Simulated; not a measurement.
# K2GaAgF6: normal modes, part 2 of 3

The task, for K2GaAgF6: relax the cell and get the zone-centre phonons.

DFT PBEsol, scalar-relativistic, plane waves, PAW. The steps go on from the part before.

## 3. Full relaxation

The input, input.yaml:

```yaml
crystal:
  lattice:
    - [0.0, 4.342011, 4.342011]
    - [4.342011, 0.0, 4.342011]
    - [4.342011, 4.342011, 0.0]
  atoms:
    - { symbol: K, position: [0.25, 0.25, 0.25] }
    - { symbol: K, position: [0.75, 0.75, 0.75] }
    - { symbol: Ga, position: [0.0, 0.0, 0.0] }
    - { symbol: Ag, position: [0.5, 0.5, 0.5] }
    - { symbol: F, position: [0.221655, 0.221655, 0.778345] }
    - { symbol: F, position: [0.221655, 0.778345, 0.778345] }
    - { symbol: F, position: [0.778345, 0.778345, 0.221655] }
    - { symbol: F, position: [0.221655, 0.778345, 0.221655] }
    - { symbol: F, position: [0.778345, 0.221655, 0.778345] }
    - { symbol: F, position: [0.778345, 0.221655, 0.221655] }
basis:
  ecutwfc: 420
kpoints:
  mp_grid: { grid: [6, 6, 6] }
hamiltonian:
  xc: pbesol
scf:
  occupations: { method: gaussian, width: 0.02 }
output:
  forces: true
  stress: true
  eigenvalues: true
relax:
  adjacent_minimum: "off"
  f_tol: 0.005
  max_steps: 80
  cell: { stress_tol: 0.05 }
```

The run is started by

```sh
> dft run input.yaml --threads 2 --pin off --max-ram 5120MiB --backend cpu --events-out ev --progress --plain --runs-dir out
```

The program printed:

```text
Warning: RAYON_NUM_THREADS=2 ignored (pool sized by the plan → 2); use --threads N
Engine: dft, x86_64-unknown-linux-gnu
Pseudopotentials: kind: paw
Pseudopotential: K, paw, valence charge 9, recommended cutoff 420 eV (normal), K.paw
Pseudopotential: Ga, paw, valence charge 13, recommended cutoff 420 eV (normal), Ga.paw
Pseudopotential: Ag, paw, valence charge 19, recommended cutoff 420 eV (normal), Ag.paw
Pseudopotential: F, paw, valence charge 7, recommended cutoff 420 eV (normal), F.paw
Functional definition: PBEsol
  exchange = pbesol_x
  correlation = pbesol_c
Crystal: 10 atoms, lattice volume = 163.720 Å³
Basis set: ecut = 420 eV, 3143 PW (Γ), exchange–correlation on 90×90×90 points (8 copies of the dense FFT grid, shifted against one another)
Bands: 56, of which v1, the nominal top of the filled ones, is band 46 counted from 1 (45 counted from 0)
Symmetry: 48 space group operations
Space group: Fm-3m (ITA 225), of the structure as read, at distance tolerance 5.5e-5 Å
k-points: 16 of 216
Non-local potential: K, projectors of the file, l = 0: 3, l = 1: 2, l = 2: 2
Non-local potential: Ga, projectors of the file, l = 0: 2, l = 1: 2, l = 2: 3, l = 3: 1
Non-local potential: Ag, projectors of the file, l = 0: 3, l = 1: 2, l = 2: 2, l = 3: 1
Non-local potential: F, projectors of the file, l = 0: 2, l = 1: 2, l = 2: 1
PAW form: soft (Blöchl's): semilocal exchange-correlation on the pseudo side does not see the compensation charge
PAW frozen core: K, regenerated for the run's functional, and the local potential with it (the file was generated under x = pbe(κ = 0.804, μ = 0.2195149727645171), c = pbe(β = 0.06672455060314922))
PAW frozen core: Ga, regenerated for the run's functional, and the local potential with it (the file was generated under x = pbe(κ = 0.804, μ = 0.2195149727645171), c = pbe(β = 0.06672455060314922))
PAW frozen core: Ag, regenerated for the run's functional, and the local potential with it (the file was generated under x = pbe(κ = 0.804, μ = 0.2195149727645171), c = pbe(β = 0.06672455060314922))
PAW frozen core: F, regenerated for the run's functional, and the local potential with it (the file was generated under x = pbe(κ = 0.804, μ = 0.2195149727645171), c = pbe(β = 0.06672455060314922))
PAW one-centre angular grid: K, 110 points (default); XC on 64 Gauss nodes
PAW one-centre angular grid: Ga, 590 points (default); XC on 64 Gauss nodes
PAW one-centre angular grid: Ag, 590 points (default); XC on 64 Gauss nodes
PAW one-centre angular grid: F, 110 points (default); XC on 64 Gauss nodes
Initial density: superposition of atomic densities (neutral atoms: chi_scale 0, normalization atom), corrected by the library's trained network
Initial wavefunctions: pseudopotential atomic-orbital guess
Functional: x = pbesol(κ = 0.804, μ = 0.12345679012345678), c = pbesol(β = 0.046)
SCF iter   1: F=—  HF=-19107.408369 eV  |F-HF|=—  |Δ(HF+E_count)|=         —  Δρ=1.28e-2  dr2=1.72e-1  ethr=1.77e-3  ⟨swp⟩=7.0  Hψ=3459  notcnv=0  defer=6
preconditioner: auto → Resta (q_TF=auto, 2.478 Å⁻¹)  ε∞=3.5  [insulator: Δε(μ)=2.072 eV  Ē_g=16.782 eV  σ=0.020 eV  W_gap=1.00  n_scr=50 (ndim 8)  ℏωp=26.6 eV  f_vac=0.144  D(μ)=0.00/eV (n_scr^D=0)  ε∞_Penn≈3.5]
SCF iter   2: F=—  HF=-19107.360289 eV  |F-HF|=—  |Δ(HF+E_count)|=   4.81e-2  Δρ=2.60e-3  dr2=4.17e-3  ethr=1.87e-4  ⟨swp⟩=2.1  Hψ=1766  notcnv=0  defer=58
SCF iter   3: F=—  HF=-19107.359537 eV  |F-HF|=—  |Δ(HF+E_count)|=   7.51e-4  Δρ=9.16e-4  dr2=9.64e-4  ethr=4.54e-6  ⟨swp⟩=2.1  Hψ=1340  notcnv=0  defer=58
SCF iter   4: F=—  HF=-19107.359542 eV  |F-HF|=—  |Δ(HF+E_count)|=   5.08e-6  Δρ=3.32e-4  dr2=1.28e-4  ethr=1.05e-6  ⟨swp⟩=2.0  Hψ=1350  notcnv=0  defer=58
SCF iter   5: F=—  HF=-19107.359508 eV  |F-HF|=—  |Δ(HF+E_count)|=   3.43e-5  Δρ=7.91e-5  dr2=1.14e-5  ethr=1.39e-7  ⟨swp⟩=2.0  Hψ=1558  notcnv=0  defer=58
SCF iter   6: F=—  HF=-19107.359656 eV  |F-HF|=—  |Δ(HF+E_count)|=   1.48e-4  Δρ=3.01e-5  dr2=1.50e-6  ethr=1.23e-8  ⟨swp⟩=2.0  Hψ=1574  notcnv=0  defer=58
SCF iter   7: F=—  HF=-19107.359656 eV  |F-HF|=—  |Δ(HF+E_count)|=   3.29e-7  Δρ=9.13e-6  dr2=1.29e-7  ethr=1.63e-9  ⟨swp⟩=2.0  Hψ=1558  notcnv=0  defer=58
SCF iter   8: F=-19107.359656 eV  HF=-19107.359656 eV  |F-HF|=1.01e-8  |Δ(HF+E_count)|=   1.03e-7  Δρ=2.37e-6  dr2=7.98e-9  ethr=1.09e-10  ⟨swp⟩=10.6  Hψ=3623  notcnv=0
SCF 1 converged in 8 iterations: F = -19107.359656 eV  dr2 = 7.98e-9
relax step   1: F+E_penalty+E_count = -19107.35965618 eV  Δ(F+E_penalty+E_count) = +0.000e0 eV  max|allowed force component| = 1.483e-1 eV/Å  Δτ_max = 0.0000 Å  P = -3.055 GPa  Ω = 163.720 Å³  (8 SCF iters, dr2 threshold 1.00e-7 eV, accepted)
Crystal: 10 atoms, lattice volume = 155.708 Å³
Basis set: ecut = 420 eV, 3071 PW (Γ), exchange–correlation on 90×90×90 points (8 copies of the dense FFT grid, shifted against one another)
Initial density: handed on by an earlier stage of this run
Initial wavefunctions: those handed on with the density
iter 1 solved again at ethr=6.43e-5 eV; its pass at ethr=3.10e-3 eV (dr2=5.92e-2 eV) is discarded
SCF iter   1: F=—  HF=-19107.480819 eV  |F-HF|=—  |Δ(HF+E_count)|=         —  Δρ=6.53e-3  dr2=5.91e-2  ethr=6.43e-5  ⟨swp⟩=3.1  Hψ=3838  notcnv=0
preconditioner: auto → Resta (q_TF=auto, 2.499 Å⁻¹)  ε∞=3.5  [insulator: Δε(μ)=2.133 eV  Ē_g=17.097 eV  σ=0.020 eV  W_gap=1.00  n_scr=50 (ndim 8)  ℏωp=27.3 eV  f_vac=0.111  D(μ)=0.00/eV (n_scr^D=0)  ε∞_Penn≈3.5]
SCF iter   2: F=—  HF=-19107.462809 eV  |F-HF|=—  |Δ(HF+E_count)|=   1.80e-2  Δρ=3.09e-3  dr2=6.80e-3  ethr=6.42e-5  ⟨swp⟩=3.2  Hψ=1690  notcnv=0
SCF iter   3: F=—  HF=-19107.460566 eV  |F-HF|=—  |Δ(HF+E_count)|=   2.24e-3  Δρ=1.43e-3  dr2=2.25e-3  ethr=7.39e-6  ⟨swp⟩=2.0  Hψ=1649  notcnv=0  defer=21
SCF iter   4: F=—  HF=-19107.459784 eV  |F-HF|=—  |Δ(HF+E_count)|=   7.82e-4  Δρ=3.10e-4  dr2=1.14e-4  ethr=2.45e-6  ⟨swp⟩=2.0  Hψ=1473  notcnv=0  defer=21
SCF iter   5: F=—  HF=-19107.459895 eV  |F-HF|=—  |Δ(HF+E_count)|=   1.11e-4  Δρ=1.19e-4  dr2=1.76e-5  ethr=1.24e-7  ⟨swp⟩=2.0  Hψ=1556  notcnv=0  defer=21
SCF iter   6: F=—  HF=-19107.459899 eV  |F-HF|=—  |Δ(HF+E_count)|=   4.27e-6  Δρ=3.66e-5  dr2=1.24e-6  ethr=1.91e-8  ⟨swp⟩=2.0  Hψ=1380  notcnv=0  defer=21
SCF iter   7: F=-19107.459900 eV  HF=-19107.459900 eV  |F-HF|=1.96e-7  |Δ(HF+E_count)|=   5.67e-7  Δρ=1.40e-5  dr2=2.08e-7  ethr=1.09e-9  ⟨swp⟩=10.2  Hψ=4280  notcnv=0
SCF 2 converged in 7 iterations: F = -19107.459900 eV  dr2 = 2.08e-7
relax step   2: F+E_penalty+E_count = -19107.45990023 eV  Δ(F+E_penalty+E_count) = -1.002e-1 eV  max|allowed force component| = 1.934e-1 eV/Å  Δτ_max = 0.0197 Å  P = -0.621 GPa  Ω = 155.708 Å³  energy of the carried Pulay correction = +2.526e-2 eV  (7 SCF iters, dr2 threshold 1.00e-6 eV, accepted)
Crystal: 10 atoms, lattice volume = 155.071 Å³
iter 1 solved again at ethr=1.74e-6 eV; its pass at ethr=3.10e-3 eV (dr2=1.60e-3 eV) is discarded
SCF iter   1: F=—  HF=-19107.468534 eV  |F-HF|=—  |Δ(HF+E_count)|=         —  Δρ=1.70e-3  dr2=1.50e-3  ethr=1.74e-6  ⟨swp⟩=3.2  Hψ=3691  notcnv=0
preconditioner: auto → Resta (q_TF=auto, 2.501 Å⁻¹)  ε∞=3.5  [insulator: Δε(μ)=2.091 eV  Ē_g=17.126 eV  σ=0.020 eV  W_gap=1.00  n_scr=50 (ndim 8)  ℏωp=27.3 eV  f_vac=0.112  D(μ)=0.00/eV (n_scr^D=0)  ε∞_Penn≈3.5]
SCF iter   2: F=—  HF=-19107.468196 eV  |F-HF|=—  |Δ(HF+E_count)|=   3.39e-4  Δρ=8.30e-4  dr2=3.14e-4  ethr=1.63e-6  ⟨swp⟩=2.0  Hψ=1411  notcnv=0
SCF iter   3: F=—  HF=-19107.468267 eV  |F-HF|=—  |Δ(HF+E_count)|=   7.15e-5  Δρ=2.00e-4  dr2=2.27e-5  ethr=3.41e-7  ⟨swp⟩=2.0  Hψ=1243  notcnv=0
SCF iter   4: F=—  HF=-19107.468260 eV  |F-HF|=—  |Δ(HF+E_count)|=   7.66e-6  Δρ=3.79e-5  dr2=1.83e-6  ethr=2.47e-8  ⟨swp⟩=2.0  Hψ=1414  notcnv=0
SCF iter   5: F=-19107.468260 eV  HF=-19107.468260 eV  |F-HF|=2.51e-7  |Δ(HF+E_count)|=   2.11e-7  Δρ=1.68e-5  dr2=3.90e-7  ethr=1.09e-9  ⟨swp⟩=6.8  Hψ=3934  notcnv=0
SCF 3 converged in 5 iterations: F = -19107.468260 eV  dr2 = 3.90e-7
relax step   3: F+E_penalty+E_count = -19107.46825963 eV  Δ(F+E_penalty+E_count) = -8.359e-3 eV  max|allowed force component| = 1.244e-2 eV/Å  Δτ_max = 0.0082 Å  P = -0.027 GPa  Ω = 155.071 Å³  energy of the carried Pulay correction = +2.732e-2 eV  (5 SCF iters, dr2 threshold 1.00e-6 eV, accepted)
[... 9 lines left out ...]
relax step   4: F+E_penalty+E_count = -19107.46828655 eV  Δ(F+E_penalty+E_count) = -2.692e-5 eV  max|allowed force component| = 3.846e-4 eV/Å  Δτ_max = 0.0007 Å  P = +0.000 GPa  Ω = 155.070 Å³  energy of the carried Pulay correction = +2.733e-2 eV  (5 SCF iters, dr2 threshold 9.68e-9 eV, accepted)
[... 11 lines left out ...]
relax step   5: F+E_penalty+E_count = -19107.44872055 eV  Δ(F+E_penalty+E_count) = +1.957e-2 eV  max|allowed force component| = 2.276e-4 eV/Å  Δτ_max = 0.0000 Å  P = -0.267 GPa  Ω = 155.070 Å³  stress off target by 2.67e-1 GPa  SCF on the basis re-selected at this cell (its energy is not comparable with the rows above)  (7 SCF iters)
[... 11 lines left out ...]
relax step   6: F+E_penalty+E_count = -19107.45150625 eV  Δ(F+E_penalty+E_count) = -2.786e-3 eV  max|allowed force component| = 1.941e-4 eV/Å  Δτ_max = 0.0015 Å  P = -0.014 GPa  Ω = 154.387 Å³  energy of the carried Pulay correction = +2.184e-3 eV  (5 SCF iters, dr2 threshold 1.78e-7 eV, accepted)
iter 1 solved again at ethr=1.98e-7 eV; its pass at ethr=3.10e-3 eV (dr2=1.82e-4 eV) is discarded
SCF iter   1: F=—  HF=-19107.449048 eV  |F-HF|=—  |Δ(HF+E_count)|=         —  Δρ=5.02e-5  dr2=6.59e-7  ethr=1.98e-7  ⟨swp⟩=3.4  Hψ=5703  notcnv=0
preconditioner: auto → Resta (q_TF=auto, 2.503 Å⁻¹)  ε∞=3.6  [insulator: Δε(μ)=2.067 eV  Ē_g=17.145 eV  σ=0.020 eV  W_gap=1.00  n_scr=50 (ndim 8)  ℏωp=27.4 eV  f_vac=0.112  D(μ)=0.00/eV (n_scr^D=0)  ε∞_Penn≈3.6]
SCF iter   2: F=—  HF=-19107.449179 eV  |F-HF|=—  |Δ(HF+E_count)|=   1.31e-4  Δρ=2.32e-5  dr2=2.28e-7  ethr=7.16e-10  ⟨swp⟩=2.0  Hψ=1620  notcnv=0
SCF iter   3: F=—  HF=-19107.449179 eV  |F-HF|=—  |Δ(HF+E_count)|=   9.78e-8  Δρ=1.01e-5  dr2=3.26e-8  ethr=2.48e-10  ⟨swp⟩=2.0  Hψ=1178  notcnv=0
SCF iter   4: F=—  HF=-19107.449179 eV  |F-HF|=—  |Δ(HF+E_count)|=   2.86e-8  Δρ=9.82e-7  dr2=1.25e-9  ethr=3.55e-11  ⟨swp⟩=2.0  Hψ=1247  notcnv=0
SCF iter   5: F=—  HF=-19107.449179 eV  |F-HF|=—  |Δ(HF+E_count)|=   1.03e-9  Δρ=5.20e-7  dr2=3.75e-10  ethr=1.36e-12  ⟨swp⟩=2.0  Hψ=1440  notcnv=0
SCF iter   6: F=-19107.449179 eV  HF=-19107.449179 eV  |F-HF|=5.09e-11  |Δ(HF+E_count)|=  4.33e-10  Δρ=2.32e-7  dr2=7.82e-11  ethr=1.00e-12  ⟨swp⟩=4.2  Hψ=3685  notcnv=0
SCF 7 converged in 6 iterations: F = -19107.449179 eV  dr2 = 7.82e-11
relax step   7: F+E_penalty+E_count = -19107.44917907 eV  Δ(F+E_penalty+E_count) = +2.327e-3 eV  max|allowed force component| = 2.396e-4 eV/Å  Δτ_max = 0.0000 Å  P = -0.030 GPa  Ω = 154.387 Å³  stress off target by 3.04e-2 GPa  SCF on the basis re-selected at this cell (its energy is not comparable with the rows above)  (6 SCF iters)
basis re-selected at this cell: Δ(F+E_penalty+E_count) = +2.327e-3 eV, ΔP = -0.016 GPa vs the last step (what re-selecting the basis moved, of the pressure what is left beyond the Pulay correction that the steps carried, after the strain that the cell walked since its last selection, with what the two solves' SCF thresholds leave and, on support functions, any second-order correction that the steps lacked; it is no measure of the basis error at this ecutwfc). This SCF's stress stands 3.04e-2 GPa from its target on what of the cell is left free (relax.cell.stress_tol is 5.00e-2 GPa) and its largest allowed force component is 2.40e-4 eV/Å (relax.f_tol is 5.00e-3 eV/Å): within both
SCF converged after 6 iterations
Free energy (F): -19107.449179 eV
Harris-Foulkes:  -19107.449179 eV  (|F-HF|=5.09e-11)
Internal energy: -19107.449179 eV  (E = F + TS)
E sigma→0 (E₀):  -19107.449179 eV
Fermi energy:    6.048099 eV
--- Per-component energies (eV) ---
  E_band       = -842.391460
  E_kinetic    = 2389.343964
  E_local      = -10369.928854  (includes V_loc(G=0)·N_el)
  E_nonlocal   = 994.965244
  E_hartree    = 4335.147984
  E_xc         = -986.434462
  E_vxc        = -1222.752090  (∫ρ·V_xc dr)
  E_paw        = -8486.626060  (= ΣΔE_a)
  E_vpaw       = -1304.327271  (= ΣTr[D̂ρ^β])
  E_aug_tail   = 0.012262  (compensation charges beyond the density's cutoff)
  E_ewald      = -6985.585400
  E_core_change = 1.656143  (= ΣΔE_core)
  E_smearing   = -0.000000  (= −TS)
  E_closure    = 0.000000  (closes the sum)
  Σ components = -19107.449179   (vs F -19107.449179, Δ=0.00e0)
--- Forces (eV/Å), atoms counted from 1 ---
  atom   1  K      0.00000000     0.00000000     0.00000000
  atom   2  K     -0.00000000    -0.00000000    -0.00000000
  atom   3  Ga    -0.00000000     0.00000000     0.00000000
  atom   4  Ag     0.00000000    -0.00000000    -0.00000000
  atom   5  F      0.00000000    -0.00000000    -0.00023960
  atom   6  F      0.00023960    -0.00000000    -0.00000000
  atom   7  F     -0.00000000    -0.00000000     0.00023960
  atom   8  F      0.00000000    -0.00023960     0.00000000
  atom   9  F      0.00000000     0.00023960     0.00000000
  atom  10  F     -0.00023960     0.00000000     0.00000000
  max |Σ_I F_I| component: 2.31e-18 eV/Å
--- Stress (GPa, compression-positive) ---
       -0.030436      -0.000000      -0.000000
       -0.000000      -0.030436      -0.000000
       -0.000000       0.000000      -0.030436
  P = ⅓ Tr σ = -0.0304 GPa (-0.304 kbar)
--- Band table (eV; the first three rows and the last of 16) ---
  k-point 0: bands = ["-83.5888", "-47.1785", "-47.1785", "-47.1785", "-23.4914", "-23.4690", "-17.8030", "-17.2111", "-17.2111", "-17.2111", "-17.1249", "-17.1249", "-8.3477", "-8.3477", "-8.3477", "-8.2923", "-8.2923", "-7.1057", "-7.1057", "-7.1057", "-7.0246", "-7.0246", "-7.0246", "-2.6474", "-0.4045", "-0.4045", "-0.4045", "0.7403", "0.7403", "0.7403", "0.9816", "0.9816", "1.7767", "1.7767", "1.7767", "1.8560", "1.8560", "1.8560", "2.3452", "2.3452", "2.3452", "3.8873", "3.8873", "3.8873", "5.0118", "5.0118", "7.0818", "11.7593", "11.7593", "11.7593", "12.2060", "12.2060", "12.4073", "13.3298", "14.3933", "14.3933"]
  k-point 1: bands = ["-83.5888", "-47.1785", "-47.1785", "-47.1785", "-23.4895", "-23.4702", "-17.7935", "-17.2268", "-17.2097", "-17.2097", "-17.1269", "-17.1269", "-8.3468", "-8.3468", "-8.3455", "-8.2926", "-8.2926", "-7.0970", "-7.0970", "-7.0888", "-7.0260", "-7.0260", "-7.0168", "-2.5671", "-0.4968", "-0.4316", "-0.4316", "0.7357", "0.7822", "0.7822", "1.0614", "1.0614", "1.6686", "1.6970", "1.6970", "1.7990", "1.8498", "1.8498", "2.2980", "2.2980", "2.3201", "3.8976", "3.9066", "3.9066", "4.9380", "4.9380", "7.4295", "11.3908", "11.9466", "11.9466", "12.3677", "12.3677", "12.4763", "13.7193", "14.2734", "14.3682"]
  k-point 2: bands = ["-83.5888", "-47.1785", "-47.1785", "-47.1785", "-23.4846", "-23.4735", "-17.7728", "-17.2598", "-17.2067", "-17.2067", "-17.1311", "-17.1311", "-8.3451", "-8.3451", "-8.3412", "-8.2932", "-8.2932", "-7.0751", "-7.0751", "-7.0497", "-7.0332", "-7.0332", "-7.0059", "-2.3803", "-0.7052", "-0.4799", "-0.4799", "0.7608", "0.8984", "0.8984", "1.2389", "1.2389", "1.2908", "1.5104", "1.5104", "1.8009", "1.8009", "1.8520", "2.2202", "2.2202", "2.2622", "3.9143", "3.9400", "3.9400", "4.7932", "4.7932", "8.2922", "10.5610", "12.3339", "12.3339", "12.6754", "12.8281", "12.8281", "13.7138", "14.2182", "14.2182"]
  k-point 15: bands = ["-83.5888", "-47.1785", "-47.1785", "-47.1785", "-23.4800", "-23.4764", "-17.7605", "-17.2444", "-17.2175", "-17.2148", "-17.1602", "-17.1261", "-8.3412", "-8.3409", "-8.3401", "-8.3104", "-8.2929", "-7.0696", "-7.0580", "-7.0511", "-7.0185", "-6.9942", "-6.9857", "-2.3532", "-0.5606", "-0.2925", "-0.2228", "0.6140", "0.8173", "0.9005", "1.1622", "1.1665", "1.4192", "1.5312", "1.5475", "1.5520", "1.6724", "1.7253", "1.7358", "2.0038", "2.2551", "3.9296", "4.0049", "4.0458", "4.4209", "4.8812", "9.6372", "10.8571", "11.3133", "11.9846", "13.0780", "13.0901", "13.3453", "14.2487", "14.2940", "14.3195"]
--- Relaxed structure (5 steps of the walk, 5 accepted, 2 SCFs on fresh bases) ---
  F+E_penalty+E_count = -19107.44917907 eV   max|allowed force component| = 2.396e-4 eV/Å   (the final SCF, on the basis selected at the relaxed cell)
  cell:  # Å, volume = 154.3865 Å³
    - [-7.929672888225956e-34, 4.257877396787725, 4.257877396787725]
    - [4.257877396787725, 1.1942278364131232e-33, 4.257877396787725]
    - [4.257877396787725, 4.257877396787725, 1.9107645123358464e-34]
  atoms:
    - { symbol: K, position: [0.24999999999999997, 0.24999999999999997, 0.24999999999999997] }
    - { symbol: K, position: [0.75, 0.75, 0.75] }
    - { symbol: Ga, position: [5.867960964034603e-20, 1.37335256605077e-20, 2.1224539657147508e-20] }
    - { symbol: Ag, position: [0.49999999999999994, 0.49999999999999994, 0.49999999999999994] }
    - { symbol: F, position: [0.2230788701130854, 0.2230788701130854, 0.7769211298869145] }
    - { symbol: F, position: [0.22307887011308536, 0.7769211298869145, 0.7769211298869145] }
    - { symbol: F, position: [0.7769211298869145, 0.7769211298869145, 0.22307887011308536] }
    - { symbol: F, position: [0.22307887011308541, 0.7769211298869145, 0.22307887011308541] }
    - { symbol: F, position: [0.7769211298869145, 0.22307887011308536, 0.7769211298869145] }
    - { symbol: F, position: [0.7769211298869145, 0.22307887011308541, 0.22307887011308541] }
```

It took 16 s on 2 threads of Intel Xeon 6975P-C (Granite Rapids), shared host; peak memory 0.58 GiB.

The steps of the relaxation:

```csv
step,energy from step 1 (eV/cell),largest force component (eV/Å),pressure (GPa),volume (Å³)
1,0.0000,0.1483,-3.06,163.72
2,-0.1002,0.1934,-0.62,155.71
3,-0.1086,0.0124,-0.03,155.07
4,-0.1086,0.0004,0.00,155.07
5,-0.0891,0.0002,-0.27,155.07
6,-0.0919,0.0002,-0.01,154.39
7,-0.0895,0.0002,-0.03,154.39
```

Step 1 is the start. Steps 5, 7 each repeat the geometry before them on a plane-wave basis chosen anew, so the energy can jump there without any move.

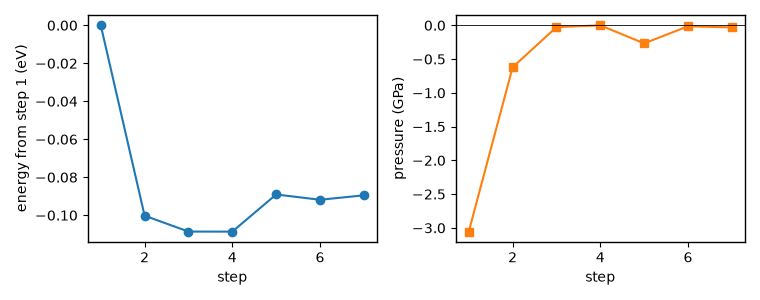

Energy and pressure along the relaxation.

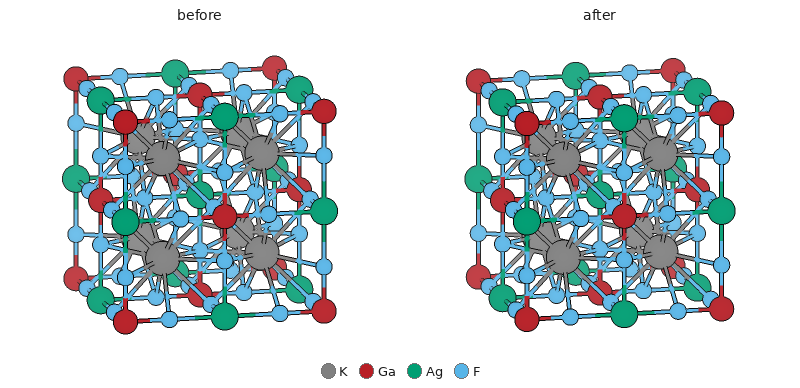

The structure before (left) and after (right) the relaxation, drawn at the same scale.

Lengths and angles in the start's conventional setting:

|  | before | after | change |
| --- | --- | --- | --- |
| a (Å) | 8.684 | 8.516 | -1.9 % |
| b (Å) | 8.684 | 8.516 | -1.9 % |
| c (Å) | 8.684 | 8.516 | -1.9 % |
| volume (Å³/atom) | 16.37 | 15.44 | -5.7 % |
| shortest distance (Å) | 1.925 | 1.900 | -1.3 % |
| space group (0.01 Å) | Fm-3m | Fm-3m | same |

The run keeps the 48 symmetry operations of the start, so it could not have lowered the symmetry.

(Continued in part 3 of 3.)
